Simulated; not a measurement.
# Se_F in KAsF6 (R-3), charge 0, part 2 of 2

Aim: the structure, spin and electronic states of Se_F in KAsF6 (R-3) with charge 0. The model is a cell of 64 host atoms with 1 F taken out and 1 Se put in.

Plane-wave PAW DFT, PBEsol; relaxation and single points of a defect supercell.

So far: The starting structure; Relaxing the atoms, PBEsol.

## (2) Relaxing the atoms, PBEsol (continued)

Level of this step: plane-wave PAW DFT, PBEsol; relaxation of all atoms of a defect supercell.

Step by step:

| step | energy less that of the first step (eV) | largest force component (eV/Å) |
| --- | --- | --- |
| 1 | 0.0000 | 19.0828 |
| 2 | -4.0231 | 4.9307 |
| 3 | -5.5564 | 1.6072 |
| 4 | -6.0873 | 0.5179 |
| 5 | -6.1883 | 0.2644 |
| 6 | -6.2061 | 0.0969 |
| 7 | -6.2123 | 0.0518 |
| 8 | -6.2157 | 0.0602 |
| 9 | -6.2150 | 0.0633 |
| 10 | -6.2165 | 0.0444 |
| 11 | -6.2173 | 0.0050 |
| 12 | -6.2173 | 0.0049 |

Relaxation step 9 was tried and not accepted.

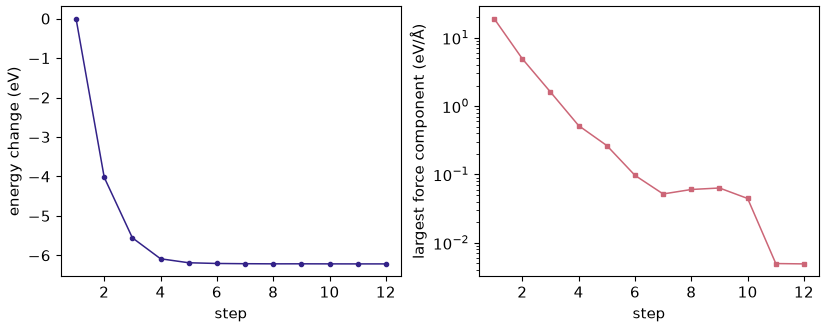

Energy and largest force along the relaxation.

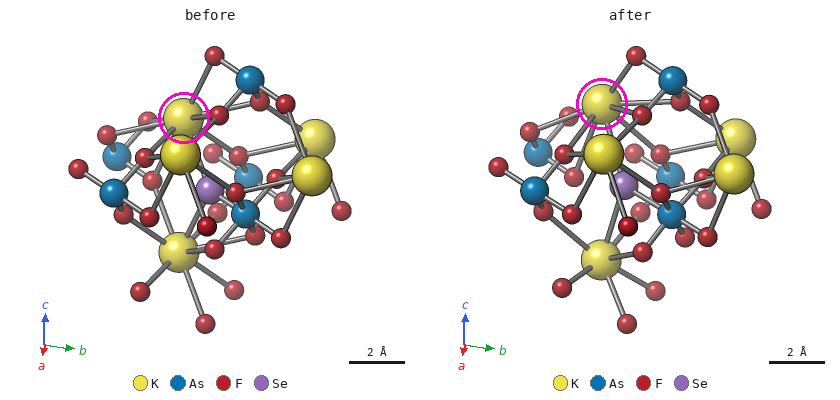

Before and after: the atoms that start within 5 Å of the centre. K9, which moves most, is ringed if it is among them.

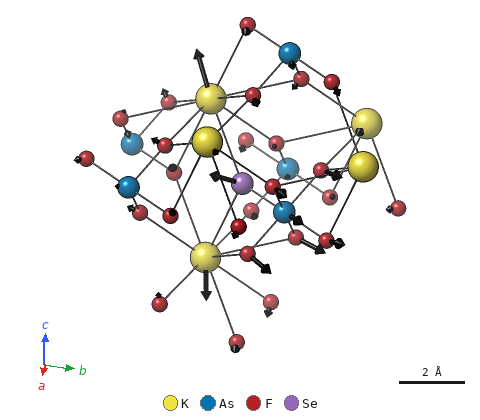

Displacements in the relaxation from the typed sites near the centre, exaggerated, the mean shift taken out; the longest in the cell stands for 0.48 Å.

The atoms that moved most (Å, from the sites as typed, ahead of the random displacement, the mean shift of all atoms taken out):

| atom | dx | dy | dz | length |
| --- | --- | --- | --- | --- |
| K9 | -0.056 | -0.475 | -0.007 | 0.478 |
| Se14 | 0.014 | -0.225 | -0.315 | 0.387 |
| K1 | -0.024 | 0.316 | -0.171 | 0.360 |
| F23 | -0.063 | 0.262 | 0.225 | 0.351 |
| F37 | 0.008 | 0.284 | 0.196 | 0.345 |
| F32 | 0.000 | 0.158 | 0.205 | 0.258 |
| F52 | 0.024 | 0.126 | 0.205 | 0.242 |
| F43 | 0.052 | 0.161 | 0.149 | 0.225 |

The largest force component ends at 0.0049 eV/Å, within the tolerance of 0.02 eV/Å. The energy fell by 6.22 eV, counted from the randomly displaced start.

Neighbours of Se14 at the end:

| atom | distance (Å) |
| --- | --- |
| As58 | 2.338 |
| F11 | 2.793 |
| F16 | 2.864 |
| F4 | 2.897 |
| F23 | 2.948 |
| F37 | 2.979 |
| F32 | 3.037 |
| F43 | 3.043 |
| F7 | 3.101 |

## (3) Single point on the relaxed structure

Defect states can disperse in a cell of this size, so the energy is taken again at a 2×2×2 shifted mesh, on the relaxed structure. This run also reports how far each state near the gap is spread, and the spin density at the nuclei.

The sampling is now a 2×2×2 shifted mesh.

q0_M1.point/input.yaml

```yaml
crystal:
  checkpoint: "../q0_M1.relax.run"
  host: checkpoint
basis:
  ecutwfc: 420
  xc_grid: 2
hamiltonian:
  xc: pbesol
kpoints:
  mp_grid: { grid: [2, 2, 2], shift: [0.5, 0.5, 0.5] }
magnetization:
  spin_polarized: true
  initial_magnetization: 1
  spin_locking: { lock_magnetization: hard }
scf:
  occupations: { method: fermi_dirac, width: 0.01 }
  max_iter: 100
output:
  forces: true
  eigenvalues: true
  charged_corrections:
    epsilon: [1.98, 1.98, 2.03]
    static_epsilon: [8.0, 8.0, 5.61]
    defect_position: [0.388024, 0.361206, 0.537793]
  eigenstates: { localisation: true }
  populations: true
  efg: {}
  band_densities: [{ bands: [v1, v1] }, { bands: [c1, c1] }]
  write_density: true
  write_potential: true
  volumetric_format: npy
  elf: true
checkpoint:
  read: "../q0_M1.relax.run"
  write: "../q0_M1.point.run"
  compress: false
  write_wavefunctions: false
  write_every: 100000
```

Command:

```sh
$ dft run input.yaml --threads 4 --pin off --max-ram 7536MiB --backend cpu --events-out ev --progress --plain --runs-dir out
```

Numbers of over 12 decimals in the logs are rounded to 6 here.

Log:

```text
[...]
crystal.checkpoint: the structure is that of <dir>, a `relax` run, at its step 12: its result, under pbesol at a charge of 0 e; 64 atoms read, 0 with a starting moment; crystal.structure_sha256 for this input is
[...]
Crystal: 64 atoms, lattice volume = 929.417 Å³
Basis set: ecut = 420 eV, 18215 PW (Γ), exchange–correlation on 144×144×144 points (8 copies of the dense FFT grid, shifted against one another)
Bands: 333, of which v1, the nominal top of the filled ones, is band 269 counted from 1 (268 counted from 0)
Symmetry: 1 space group operations
[...]
k-points: 4 of 8 (time reversal used)
[...]
Starting moments: Σ|m| = 1 μB on 64 of 64 sites; this step starts from the density that it was given
[...]
SCF iter   4: F=-93698.356510 eV  HF=-93698.356510 eV  |F-HF|=1.82e-9  |Δ(HF+E_count)|=   4.66e-8  Δρ=3.94e-7 (↑3.94e-7 ↓3.89e-7)  dr2=7.69e-9  dr2_m=1.12e-10  M=1.000 μB ∫|m|=1.104 μB  ethr=1.07e-11  ⟨swp⟩=7.0  Hψ=12719  notcnv=0
SCF 1 converged in 4 iterations: F = -93698.356510 eV  dr2 = 7.69e-9
[...]
SCF converged after 4 iterations
Magnetization: 1.0000 μB (269.0000 up, 268.0000 down)
Absolute magnetization: 1.0759 μB (∫|ρ↑−ρ↓|, with the PAW one-centre terms)
[...]
Per-site moments (μB) at R_I (Å): [(-0.000290785, 1.105132), (-4.341494420016624e-6, 0.719710), (8.883127704318333e-6, 0.724742), [... 61 left out ...]
Free energy (F): -93698.356510 eV
[...]
Internal energy: -93698.356510 eV  (E = F + TS)
E sigma→0 (E₀):  -93698.356510 eV
Fermi energy:    3.926191 (↑ 4.764713, ↓ 3.926191) eV
[...]
--- Forces (eV/Å), atoms counted from 1 ---
  atom   1  K     -0.00083901     0.00461185    -0.00251633
  atom   2  As    -0.00080245     0.00039799    -0.00040168
  [... 8 atoms left out ...]
  atom  11  F      0.00291649    -0.00114495     0.00110819
  [... 2 atoms left out ...]
  atom  14  Se     0.00152873     0.00316754     0.00009765
  [... 1 atom left out ...]
  atom  16  F     -0.00221743    -0.00107660     0.00030650
  [... 6 atoms left out ...]
  atom  23  F     -0.00118921    -0.00125548    -0.00064144
  [... 8 atoms left out ...]
  atom  32  F     -0.00057340     0.00157875    -0.00027436
  [... 4 atoms left out ...]
  atom  37  F      0.00004614    -0.00133458    -0.00293184
  [... 5 atoms left out ...]
  atom  43  F      0.00198337     0.00134808     0.00109044
  [... 1 atom left out ...]
  atom  45  F      0.00018819    -0.00031997    -0.00012136
  [... 12 atoms left out ...]
  atom  58  As     0.00125552    -0.00520200    -0.00018555
  [... 6 atoms left out ...]
  max |Σ_I F_I| component: 1.44e-5 eV/Å
--- PAW observables at the nuclei: V_zz in 10²¹ V/m², potentials from the cell's mean, atoms counted from 1 ---
  atom   1  K  V_zz =    -1.151419   η = 0.4353   by run symmetry: allowed
            electrostatic potential = -2064.034961 V   contact ρ = 34664.804817 e/Å³   contact ρ_s (e/Å³): all electrons -0.034292, valence -0.033954
  [... 18 lines on atoms farther from the defect left out ...]
  atom  11  F  V_zz =   +18.725662   η = 0.0479   by run symmetry: allowed
[...]
atom  14  Se V_zz =   -67.948391   η = 0.2617   by run symmetry: allowed
[...]
atom  16  F  V_zz =   +18.732836   η = 0.0253   by run symmetry: allowed
[...]
atom  23  F  V_zz =   +17.763172   η = 0.0425   by run symmetry: allowed
[...]
atom  32  F  V_zz =   +17.448905   η = 0.1612   by run symmetry: allowed
[...]
atom  37  F  V_zz =   +17.775908   η = 0.0207   by run symmetry: allowed
[...]
atom  43  F  V_zz =   +17.358821   η = 0.1463   by run symmetry: allowed
[...]
atom  45  F  V_zz =   +19.904589   η = 0.0604   by run symmetry: allowed
[...]
atom  58  As V_zz =    -9.400661   η = 0.0391   by run symmetry: allowed
[...]
--- Band table (eV; the first three rows and the last of 8) ---
[...]
[... further k-points left out ...]
--- Löwdin populations: 64 sites ---
  site symbol       q [e]    m [muB]
     0      K      8.1917    -0.0009
     1     As     12.7723    -0.0000
  [... 8 atoms left out ...]
    10      F      7.4493     0.0245
  [... 2 atoms left out ...]
    13     Se     16.0084     0.9190
  [... 1 atom left out ...]
    15      F      7.4482     0.0179
  [... 6 atoms left out ...]
    22      F      7.4748     0.0114
  [... 8 atoms left out ...]
    31      F      7.4814     0.0036
  [... 4 atoms left out ...]
    36      F      7.4767     0.0047
  [... 5 atoms left out ...]
    42      F      7.4797     0.0053
  [... 1 atom left out ...]
    44      F      7.4505     0.0003
  [... 12 atoms left out ...]
    57     As     13.0909    -0.0102
  [... 6 atoms left out ...]
  spilling = 0.004872 (of n_electrons = 537.000000)
--- Band densities, each state counted as filled ---
  window                                       electrons  max residual (eV)  cut levels
  bands: [v1, v1]                    1.000000 + 1.000000             9.7e-5           0
  bands: [c1, c1]                    1.000000 + 1.000000             9.3e-5           0
```

The job ended after 1.9 min (4 threads of Intel Xeon 6975P-C (Granite Rapids), shared host; peak memory 5.9 GiB).

Under PBEsol at a 2×2×2 shifted mesh the largest force component on this structure is 0.01 eV/Å.

From eigenstates.tsv, first k-point; energies on the run's zero. The participation number counts the atoms that a state is spread over, of 64; bands count from 0.

| spin | band | energy (eV) | occupation | participation | largest share on | share |
| --- | --- | --- | --- | --- | --- | --- |
| down | 262 | 0.590 | 1.00 | 18.9 | F24 | 0.12 |
| down | 263 | 0.623 | 1.00 | 16.1 | F62 | 0.11 |
| down | 264 | 0.673 | 1.00 | 13.1 | F52 | 0.22 |
| down | 265 | 0.872 | 1.00 | 5.1 | F32 | 0.25 |
| down | 266 | 1.866 | 1.00 | 5.2 | Se14 | 0.36 |
| down | 267 | 3.585 | 1.00 | 1.7 | Se14 | 0.77 |
| down | 268 | 4.267 | 0.00 | 1.8 | Se14 | 0.74 |
| down | 269 | 6.421 | 0.00 | 40.4 | Se14 | 0.07 |
| down | 270 | 6.615 | 0.00 | 20.8 | Se14 | 0.13 |
| down | 271 | 6.733 | 0.00 | 22.8 | As18 | 0.11 |
| down | 272 | 6.764 | 0.00 | 25.0 | As2 | 0.12 |
| up | 263 | 0.617 | 1.00 | 16.5 | F62 | 0.11 |
| up | 264 | 0.662 | 1.00 | 17.4 | F52 | 0.18 |
| up | 265 | 0.863 | 1.00 | 5.1 | F32 | 0.25 |
| up | 266 | 1.689 | 1.00 | 5.2 | Se14 | 0.37 |
| up | 267 | 2.922 | 1.00 | 1.9 | Se14 | 0.72 |
| up | 268 | 3.279 | 1.00 | 1.7 | Se14 | 0.77 |
| up | 269 | 6.360 | 0.00 | 17.3 | As58 | 0.14 |
| up | 270 | 6.553 | 0.00 | 29.2 | Se14 | 0.08 |
| up | 271 | 6.725 | 0.00 | 23.7 | As18 | 0.10 |
| up | 272 | 6.763 | 0.00 | 24.6 | As2 | 0.13 |
| up | 273 | 6.782 | 0.00 | 36.4 | As26 | 0.07 |

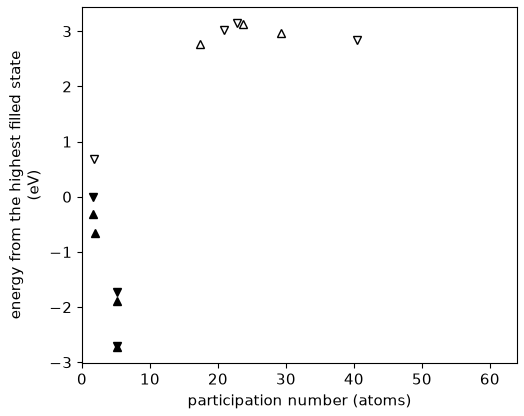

States next to the filling edge at the first k-point: energy against spread. Filled marks are occupied, open marks empty; triangles up and down are the spins.

Under PBEsol at the first k-point of a 2×2×2 shifted mesh, the highest filled state is spin down, spread over 2 of 64 atoms, and the lowest empty one, 0.68 eV above it, is spin down, spread over 2 of 64 atoms.

Valence electrons by atom (Löwdin), nearest atoms first, with the excess over far atoms of the same element, which can also hold differences between inequivalent host sites (the log counts sites from 0):

| atom | distance from the centre (Å) | electrons | excess |
| --- | --- | --- | --- |
| Se14 | 0.38 | 16.008 | - |
| As58 | 1.97 | 13.091 | 0.319 |
| F43 | 2.70 | 7.480 | 0.027 |
| F32 | 2.71 | 7.481 | 0.028 |
| F23 | 2.72 | 7.475 | 0.022 |
| F37 | 2.73 | 7.477 | 0.024 |
| F11 | 2.89 | 7.449 | -0.004 |
| F16 | 3.02 | 7.448 | -0.005 |

The largest moments in the atoms' spheres: Se14 0.45, F11 0.03, F16 0.02, F23 0.01, F43 0.01, F7 0.01 μB.

Contact couplings A = (2/3) μ0 ge μB gN μN ρs / (2S h), for each element's most abundant magnetic isotope:

| atom | isotope | distance from the centre (Å) | contact spin density (e/Å³) | A (MHz) |
| --- | --- | --- | --- | --- |
| F11 | 19F | 2.89 | 0.372 | 232.1 |
| As58 | 75As | 1.97 | -1.44 | -164.3 |
| F16 | 19F | 3.02 | 0.164 | 102.5 |
| Se14 | 77Se | 0.38 | -0.705 | -89.4 |
| F23 | 19F | 2.72 | 0.0487 | 30.4 |
| F7 | 19F | 3.35 | 0.0418 | 26.1 |
| F36 | 19F | 3.33 | 0.0404 | 25.2 |
| As26 | 75As | 4.19 | 0.157 | 17.9 |
| F5 | 19F | 3.65 | 0.0191 | 11.9 |
| F43 | 19F | 2.70 | 0.0177 | 11.1 |

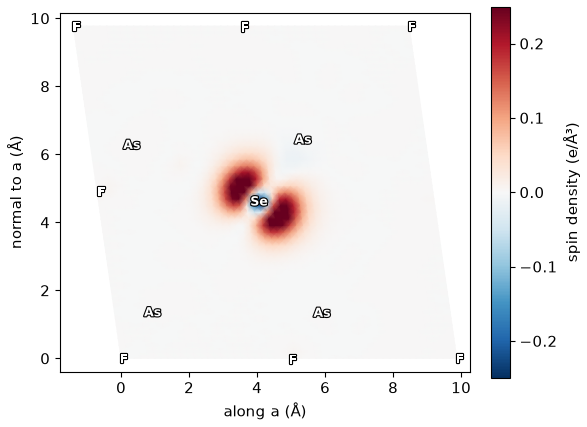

Spin density in the ab plane at fractional z = 0.538, through the centre, with atoms of As and Se and F within 0.45 Å of it.

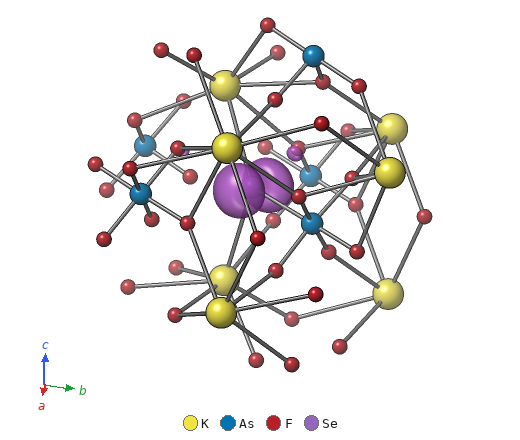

Surfaces of spin density = ±0.083 e/Å³, which hold about 50 % of the integral of its size. The two colours are the two signs. Atoms within 5.5 Å of the centre are drawn.

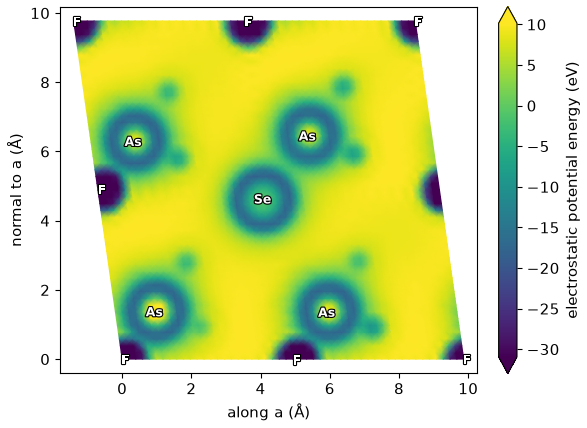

Electrostatic potential energy in the ab plane at fractional z = 0.538, through the centre, with atoms of As and Se and F within 0.45 Å of it. With pseudopotentials it is smooth inside the atoms' cores, unlike the true potential.

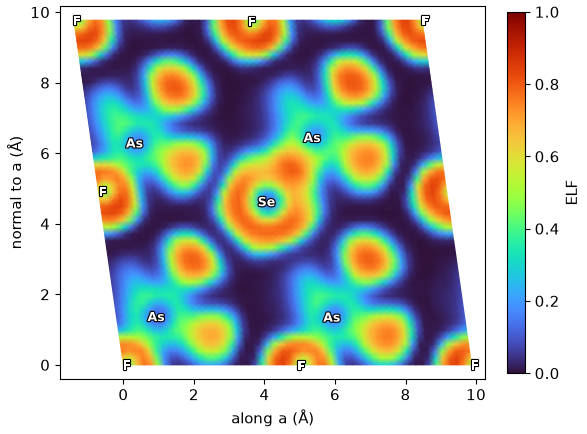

ELF in the ab plane at fractional z = 0.538, through the centre, with atoms of As and Se and F within 0.45 Å of it. It is the smooth field of the valence electrons, not physical close to the nuclei.

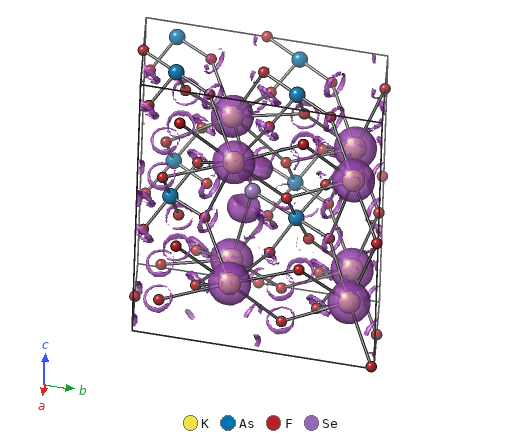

Surface of ELF = 0.84. Bonds to atoms that aren't drawn are left out.

From the caveats of place-levels on the PBEsol run of this state at a 2×2×2 shifted mesh, each cut to its opening words:

- charge 0 (1 μB): its displacements don't fall off away from the defect: farther atoms stand 0.099 Å off the host's places
- charge 0 (1 μB): flagged: stability check not made

## (4) Summary of results

```yaml
charge: 0
total_moment: 1.00 μB, locked in the input
energy_gained_in_the_first_finished_relaxation_of_this_state_as_set_up: 6.22 eV, from the randomly displaced start
largest_displacement_from_the_ideal_sites: 0.48 Å
neighbours_of_se14: As 2.34, F 2.79, F 2.86, F 2.90, F 2.95, F 2.98, F 3.04 Å
move_of_se14_off_its_site: 0.39 Å
highest_filled_state_at_the_first_k_point: spin down, spread over 2 of 64 atoms
lowest_empty_state_at_the_first_k_point: 0.68 eV above it, spin down, spread over 2 of 64 atoms
largest_contact_hyperfine_coupling: 232 MHz (19F, F11)
```

What this shows: At charge 0 the cell relaxes by 6.22 eV from its start (a figure that depends in part on that start) in its first finished relaxation; after the last one (PBEsol) atoms stand up to 0.48 Å from the ideal sites; at the first k-point the highest filled state is spread over 2 of 64 atoms and the lowest empty one lies 0.68 eV above it. place-levels (PBEsol) holds charge 0 at 1 μB, and puts (0/−1) at 4.07 eV above the valence top, with a gap of 5.31 eV. The energy fell by 6.217 eV from the randomly displaced start; against the sites as typed, K9 ends farthest off, by 0.48 Å, once the mean shift is taken out. Keep in mind: PBEsol makes the gap too small and tends to spread out bound carriers.

[Logs are printed without paths, hosts, clocks, repeated set-up lines and the standing remarks that a program may print on its own settings, such as how far it seeks lower states.]

[Hosts, paths, dates, database ids (printed as entryN), source tags and the programs' standing remarks are cut or masked in the printed files.]

[A defect's name tells the site on which it was built; relaxed atoms can leave that site.]

[For some hosts the program warned that the k-mesh of the response run may be too coarse for force constants and the static dielectric constant; such warnings are not shown here.]
